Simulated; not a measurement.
**Cu(NH3)Br (BrCuH3N): a spread of methods and bases**

Aim: run Cu(NH3)Br (BrCuH3N) under a spread of inputs, and see what each costs and gives.

The runs use an electronic-structure code, Gaussian basis; the settings change from run to run.

### 1 The relaxed structure

The structure was relaxed beforehand with PBE0-D4 in a triple-zeta def2 set.

6 atoms, charge 0, spin multiplicity 1.

Atoms are counted from 1 here; the program's logs count them from 0.

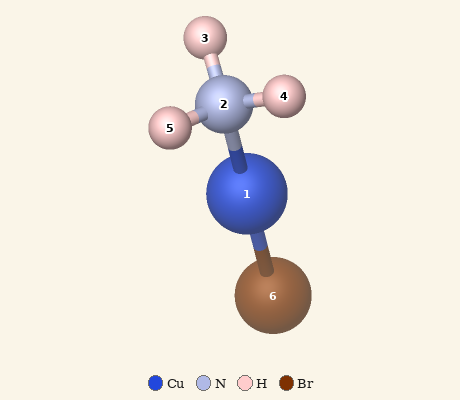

The structure; copper blue, nitrogen light blue, hydrogen pink, bromine brown; atoms are numbered from 1 in the order of the file.

### 2 PBE0-DH/cc-pVDZ

Options: atoms shaken by 0.03 Å.

Input file in.yaml:

```yaml
crystal:
  periodic: [false, false, false]
  atoms:
    - {symbol: Cu, position_ang: [0.039326, -0.021974, -1.145312]}
    - {symbol: N, position_ang: [-0.007597, 0.013177, 0.847565]}
    - {symbol: H, position_ang: [-0.385446, 0.877994, 1.211194]}
    - {symbol: H, position_ang: [0.924773, -0.103435, 1.245619]}
    - {symbol: H, position_ang: [-0.573634, -0.809464, 1.188796]}
    - {symbol: Br, position_ang: [-0.026291, -0.058139, -3.305910]}
basis:
  gaussian: {orbitals: cc-pVDZ}
hamiltonian: {xc: {name: PBE0-DH}}
scf: {omitted_lower_state_checks: [starts]}
```

Run with:

```console
> dft run in.yaml --threads 4 --pin off --events-out ev --progress --plain --max-ram 3916MiB
```

Log:

```text
Functional definition: PBE0-DH
  name "PBE0-DH"
  cite "Brémond & Adamo, J. Chem. Phys. 135, 024106 (2011) doi:10.1063/1.3604569"
  cite "Perdew, Burke & Ernzerhof, Phys. Rev. Lett. 77, 3865 (1996) doi:10.1103/PhysRevLett.77.3865"
  parameter a = 1/2
  parameter c = 1/8
  exchange = (1 - a)*pbe_x + a*exact_x
  correlation = (1 - c)*pbe_c + c*(mp2_os + mp2_ss)
these checks for a lower state are left out or cut short: starts
1042 factors; integrals over basis functions are off by at most 1.2e-3 eV
mean field evaluation 1: about -116198.5827 eV, gradient 6.7e1 eV
mean field evaluation 2: about -116198.7146 eV, gradient 6.7e1 eV
mean field evaluation 4: about -116203.4857 eV, gradient 1.6e1 eV
mean field evaluation 8: about -116203.9971 eV, gradient 1.3e0 eV
mean field evaluation 16: about -116203.9997 eV, gradient 4.9e-4 eV
mean field -116203.99974876 eV, -4270.4182248669 hartree, gradient 3.4e-6 eV, S^2 0.000000; 0 other end points of the search recorded, 0 dependent functions left out
15 core orbitals not correlated: weight in the atoms' cores, before any rotation towards them, 1.000 or more for the frozen orbitals, at most 0.000 for the correlated occupied ones
reference -116203.99977146 eV, -4270.4182257011 hartree; 22, 22 occupied and 62, 62 virtual orbitals, 1042 factors
second order -33.99319683 eV of doubles, -0.00000000 eV of singles
Total energy: -116208.24892106 eV, -4270.5743790689 hartree
Checks for a lower state left out: starts
```

Wall time 2.4 s (4 threads of Arm Neoverse V1, shared host).

### 3 r2SCAN50/def2-mTZVP

This run has D3(BJ) with three-body dispersion.

Input file in.yaml:

```yaml
crystal:
  periodic: [false, false, false]
  atoms:
    - {symbol: Cu, position_ang: [-0.005409, 0.004521, -1.114347]}
    - {symbol: N, position_ang: [0.002432, -0.002810, 0.832739]}
    - {symbol: H, position_ang: [-0.410246, 0.844878, 1.208998]}
    - {symbol: H, position_ang: [0.947217, -0.069873, 1.198003]}
    - {symbol: H, position_ang: [-0.523697, -0.788151, 1.202735]}
    - {symbol: Br, position_ang: [-0.010307, 0.011435, -3.328118]}
basis:
  gaussian: {orbitals: def2-mTZVP}
hamiltonian: {xc: {name: r2SCAN50}, dispersion: d3bjatm}
scf: {omitted_lower_state_checks: [starts]}
```

Same command.

Log (excerpt; [...] marks lines left out):

```text
Functional definition: r2SCAN50
  name "r2SCAN50"
  cite "Bursch, Neugebauer, Ehlert & Grimme, J. Chem. Phys. 156, 134105 (2022) doi:10.1063/5.0086040"
  cite "Furness, Kaplan, Ning, Perdew & Sun, J. Phys. Chem. Lett. 11, 8208 (2020) doi:10.1021/acs.jpclett.0c02405"
  cite "Furness, Kaplan, Ning, Perdew & Sun, J. Phys. Chem. Lett. 11, 9248 (2020) doi:10.1021/acs.jpclett.0c03077"
  parent r2scan
[...]
950 factors; integrals over basis functions are off by at most 1.0e-3 eV
[...]
mean field -116224.57873141 eV, -4271.1744885303 hartree, gradient 2.6e-5 eV, S^2 0.000000; 0 other end points of the search recorded, 0 dependent functions left out
reference -116224.57873940 eV, -4271.1744888242 hartree; 37, 37 occupied and 60, 60 virtual orbitals, 950 factors
Total energy: -116224.61752793 eV, -4271.1759142763 hartree
Checks for a lower state left out: starts
```

Wall time 2.5 s (4 threads of Arm Neoverse V1, shared host).

### 4 B97/cc-pVDZ

Options: multiplicity 3, a point charge of 1.00 e beside it.

Edit in.yaml of step 3 so:

```diff
@@ -10,4 +10,6 @@
 basis:
-  gaussian: {orbitals: def2-mTZVP}
-hamiltonian: {xc: {name: r2SCAN50}, dispersion: d3bjatm}
+  gaussian: {orbitals: cc-pVDZ, point_charges: [{charge: 1.00, position_ang: [3.775, 0.095, 0.451]}]}
+magnetization: {spin_polarized: true, initial_magnetization: 2}
+hamiltonian: {xc: {name: B97}}
 scf: {omitted_lower_state_checks: [starts]}
+output: {forces: true}
```

Same command.

Log (excerpt; [...] marks lines left out):

```text
Functional definition: B97
  name "B97"
  cite "Becke, J. Chem. Phys. 107, 8554 (1997) doi:10.1063/1.475007"
[...]
      + integral(e_c_pw_opposite_spin*poly(b97_u_opposite, cos0, cos1, cos2))
[...]
1041 factors; integrals over basis functions are off by at most 1.2e-3 eV
[...]
mean field -116219.39677095 eV, -4270.9840549958 hartree, gradient 1.6e-10 eV, S^2 2.005575; 0 other end points of the search recorded, 0 dependent functions left out
[...]
reference -116219.39682871 eV, -4270.9840571187 hartree; 38, 36 occupied and 61, 63 virtual orbitals, 1041 factors
Total energy: -116219.39682871 eV, -4270.9840571187 hartree
Atom 0 at    -0.005409     0.004521    -1.114347 Å, force     1.726676     0.142542     0.081063 eV/Å
Atom 1 at     0.002432    -0.002810     0.832739 Å, force    -0.960021    -0.024691    -0.016419 eV/Å
Atom 2 at    -0.410246     0.844878     1.208998 Å, force    -0.209277     0.635493     0.350105 eV/Å
Atom 3 at     0.947217    -0.069873     1.198003 Å, force     0.702552    -0.067373     0.117020 eV/Å
Atom 4 at    -0.523697    -0.788151     1.202735 Å, force    -0.271051    -0.621200     0.428739 eV/Å
Atom 5 at    -0.010307     0.011435    -3.328118 Å, force    -0.327777    -0.046555    -0.585292 eV/Å
Dipole moment:    -1.286733    -0.031402     0.184427 e Å
Checks for a lower state left out: starts
```

Run time: 2.3 min. Hardware: 4 threads of Arm Neoverse V1, shared host; peak memory 0.61 GiB.

Largest force 1.734 eV/Å, dipole 6.25 D, ⟨S²⟩ 2.006.

### 5 HSE06/def2-mTZVPP

This run has coordinates scaled by 1.12, D4 dispersion, the search for lower states set to off.

Input file in.yaml:

```yaml
crystal:
  periodic: [false, false, false]
  atoms:
    - {symbol: Cu, position_ang: [-0.006058, 0.005063, -1.248068]}
    - {symbol: N, position_ang: [0.002724, -0.003147, 0.932667]}
    - {symbol: H, position_ang: [-0.459476, 0.946263, 1.354077]}
    - {symbol: H, position_ang: [1.060883, -0.078258, 1.341764]}
    - {symbol: H, position_ang: [-0.586541, -0.882729, 1.347063]}
    - {symbol: Br, position_ang: [-0.011544, 0.012807, -3.727492]}
basis:
  gaussian: {orbitals: def2-mTZVPP}
hamiltonian: {xc: {name: HSE06}, dispersion: d4}
scf: {lower_state_search: off}
```

Launched as before.

Log (excerpt; [...] marks lines left out):

```text
Functional definition: HSE06
  name "HSE06"
  cite "Heyd, Scuseria & Ernzerhof, J. Chem. Phys. 118, 8207 (2003) doi:10.1063/1.1564060"
  cite "Krukau, Vydrov, Izmaylov & Scuseria, J. Chem. Phys. 125, 224106 (2006) doi:10.1063/1.2404663"
  cite "Heyd & Scuseria, J. Chem. Phys. 120, 7274 (2004) doi:10.1063/1.1668634"
  cite "Ernzerhof & Perdew, J. Chem. Phys. 109, 3313 (1998) doi:10.1063/1.476928"
  cite "Perdew, Burke & Ernzerhof, Phys. Rev. Lett. 77, 3865 (1996) doi:10.1103/PhysRevLett.77.3865"
  parent pbe
[...]
  # The whole range is PBE's own exchange, as in plane waves. The composition of these papers is wPBEh.
[...]
1047 factors; integrals over basis functions are off by at most 1.2e-3 eV
69 factors; integrals over basis functions are off by at most 6.7e-7 eV
[...]
mean field -116211.72324183 eV, -4270.7020580021 hartree, gradient 2.4e-6 eV, S^2 0.000000; 0 other end points of the search recorded, 0 dependent functions left out
reference -116211.72328250 eV, -4270.7020594965 hartree; 37, 37 occupied and 71, 71 virtual orbitals, 1047 factors
Total energy: -116211.79420184 eV, -4270.7046657345 hartree
Checks for a lower state left out: stability, starts, cluster_reference, orbital_swaps, neighbouring_geometries, increment
```

It took 1.1 s on 4 threads of Arm Neoverse V1, shared host.

### 6 All runs side by side

```csv
level,charge,multiplicity,geometry,functions,energy (eV),time
PBE0-DH/cc-pVDZ,0,1,shaken,99,-116208.249,2.4 s
r2SCAN50/def2-mTZVP,0,1,relaxed,97,-116224.618,2.5 s
B97/cc-pVDZ,0,3,"relaxed, point charge",99,-116219.397,2.3 min
HSE06/def2-mTZVPP,0,1,scaled,108,-116211.794,1.1 s
```

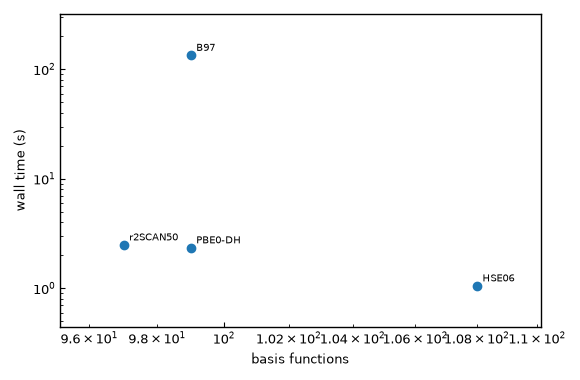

Wall time against the number of basis functions (shared host).

### 7 What came out

| quantity | value |
| --- | --- |
| runs | 4 |
| quickest | HSE06/def2-mTZVPP, 1.1 s |
| slowest | B97/cc-pVDZ, 2.3 min |

In words: The runs differ in state or geometry as well as level, so their energies can't be set against each other. Run time spans a factor of 127, from HSE06/def2-mTZVPP to B97/cc-pVDZ. The jobs differ in tasks and options as well as level.
